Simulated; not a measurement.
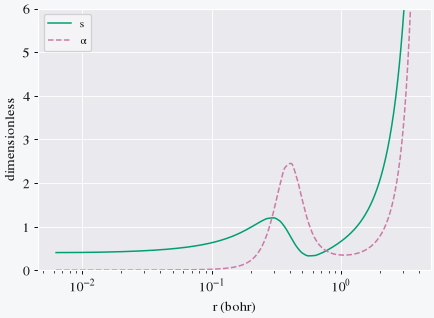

The oxygen ion O⁺; electrons: [He] 2s2 2p3 (high spin). Level of theory: scalar-relativistic Kohn-Sham, XLYP, spin-polarised, spherical densities, finite nucleus. Computed with the in-house radial solver.

The plot shows the reduced density gradient s and the kinetic indicator α = (τ − τW)/τunif, the ingredients of GGAs and meta-GGAs.

### What does the plot show?

s starts near 0.41 at the inner end, has a maximum between the shells at r = 0.30 bohr (1.20), and grows in the tail, to 10.1 at 3.6 bohr (off the top of the plot). α peaks at r = 0.41 bohr (2.5), where shells overlap, and is small where one s orbital dominates. In the tail α rises again, to 7.5 at the end, as it does where the highest occupied level has l > 0.

The run behind this needed 0.18 s of wall time on one thread (processor not recorded).
